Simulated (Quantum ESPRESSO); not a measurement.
# CoPtO₂: 7 runs along one coordinate

System: CoPtO₂ (R-3m, 4 atoms in the cell).
Method: Kohn-Sham DFT of a periodic cell, LDA, GBRV 1.5 LDA, spin-polarised (Quantum ESPRESSO 7.5).

The 7 runs differ only in the geometry, by an even scaling of the cell at fixed fractional positions. The structure derives from a Materials Project entry.

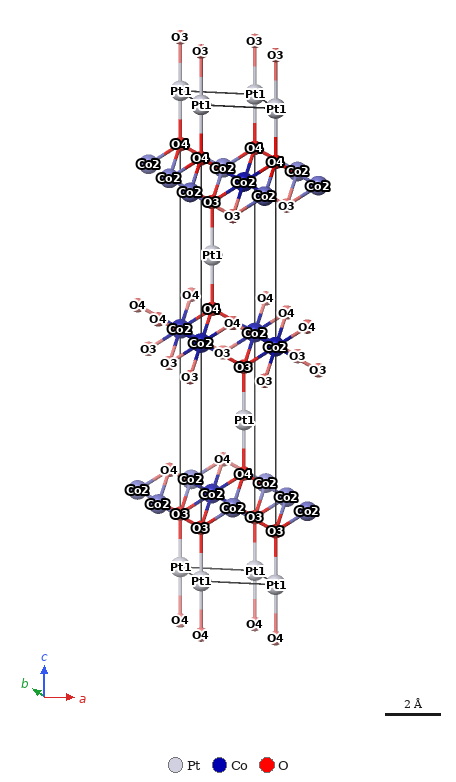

Figure 1. The structure of run 4 (ball-and-stick view of the cell 3 times as large as that of the calculation, set on its symmetry axes, seen slightly off an axis; neighbours outside the cell are drawn fainter; atoms are numbered from 1 in the order of the input). An atom can appear more than once, as a periodic image.

## Input of run 4
```
&CONTROL
  calculation = 'scf'
  prefix = 'pwscf'
  outdir = './tmp'
  pseudo_dir = './pseudo'
  tstress = .true.
  disk_io = 'nowf'
/
&SYSTEM
  ibrav = 0
  nat = 4
  ntyp = 3
  ecutwfc = 56
  ecutrho = 448
  nbnd = 34
  occupations = 'smearing'
  smearing = 'fd'
  degauss = 0.00367493
  nspin = 2
  starting_magnetization(1) = 0
  starting_magnetization(2) = 0.1176
  starting_magnetization(3) = 0
/
&ELECTRONS
  conv_thr = 8d-10
  electron_maxstep = 120
  mixing_beta = 0.3
/
ATOMIC_SPECIES
Pt   195.0840 pt_lda_v1.4.uspp.F.UPF
Co    58.9332 co_lda_v1.2.uspp.F.UPF
O     15.9990 o_lda_v1.2.uspp.F.UPF
CELL_PARAMETERS angstrom
   1.4122699173    0.8153744169    5.9393891094
  -1.4122699173    0.8153744169    5.9393891094
   0.0000000000   -1.6307488338    5.9393891094
ATOMIC_POSITIONS crystal
Pt     0.0000000000    0.0000000000    0.0000000000
Co     0.5000000000    0.5000000000    0.5000000000
O      0.1122440300    0.1122440300    0.1122440300
O      0.8877559700    0.8877559700    0.8877559700
K_POINTS automatic
6 6 6 0 0 0
```

Command:
```bash
OMP_NUM_THREADS=1 mpirun -n 2 pw.x -nk 2 -in pw.in > pw.out
```

Run 6 differs from it as follows:
```diff
-   1.4122699173    0.8153744169    5.9393891094
-  -1.4122699173    0.8153744169    5.9393891094
-   0.0000000000   -1.6307488338    5.9393891094
+   1.4308545474    0.8261042581    6.0175479291
+  -1.4308545474    0.8261042581    6.0175479291
+   0.0000000000   -1.6522085162    6.0175479291
```

## Results, with one run withheld

| run | volume per atom (Å³) | free energy per atom, from the lowest run given (meV) | pressure (GPa) |
| --- | --- | --- | --- |
| 1 | 9.644 | 2.81 | 5.25 |
| 2 | 9.849 | 0.00 | −1.39 |
| 3 | 10.054 | 5.20 | −7.27 |
| 4 | 10.259 | 17.50 | −12.48 |
| 5 | 10.464 | 36.04 | −17.04 |
| 6 | 10.669 | ? | ? |
| 7 | 10.875 | 89.09 | −24.65 |

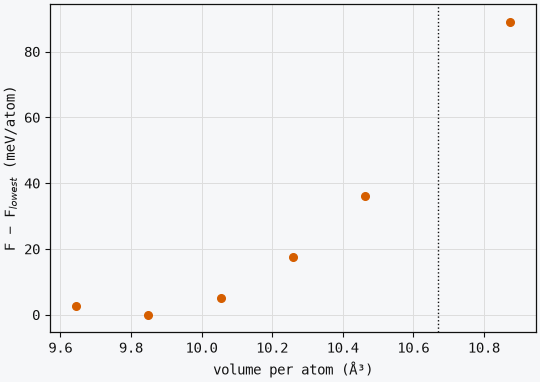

Figure 2. Free energy per atom of the runs given; the dotted line marks run 6.

Fit the runs given and predict run 6.

A cubic polynomial in V^(−2/3) (the Birch–Murnaghan form), fitted to the 6 runs given, misses them by at most 0.01 meV per atom. With x = V^(−2/3) − 0.21293 Å⁻², it reads F = 11.827 − 4549.5 x + 4.2751e+05 x² + 1.054e+06 x³ (meV per atom). At run 6 it gives 60.07 meV per atom, and the run itself gives 60.12. The slope of the fit gives a pressure −dF/dV of −20.75 GPa there, and the run prints −21.10 GPa. The two needn't agree exactly: the fit is approximate, and the printed stress is taken on a finite basis. The fit has its minimum at 9.814 Å³ per atom, where V d²F/dV² gives 307 GPa. Cell shape and fractional positions are held, so this is the stiffness under even scaling; the relaxed bulk modulus wasn't computed.

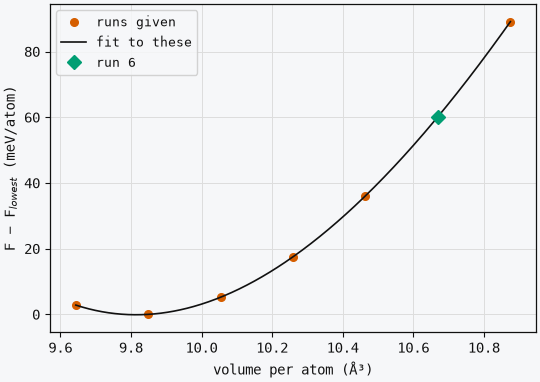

Figure 3. The fit and the withheld run.

## Some lines of the output (run 6)
```
[...]
     total energy              =    -573.70386191 Ry
     total energy              =    -573.70476334 Ry
     total energy              =    -573.70489596 Ry
     total energy              =    -573.70493695 Ry
     total energy              =    -573.70493943 Ry
     total energy              =    -573.70494022 Ry
     total energy              =    -573.70494075 Ry
     total energy              =    -573.70494076 Ry
     total energy              =    -573.70494079 Ry
     the Fermi energy is    14.9206 ev
!    total energy              =    -573.70494079 Ry
     The total energy is F=E-TS. E is the sum of the following terms:
     Computing stress (Cartesian axis) and pressure
          total   stress  (Ry/bohr**3)                   (kbar)     P=     -211.01
```

Notes on the run: negative rho. Points of doubt noted for this run: coarse mesh. Spin–orbit coupling is left out, which matters for Pt.

Cost: 7 timed runs behind this (LDA single point; inputs of 4 atoms) took 3.1 to 4.6 min of wall time each (median 3.7 min), on 2 MPI ranks of Intel Xeon at 2.7 GHz. The hosts were shared, so the times are rough.
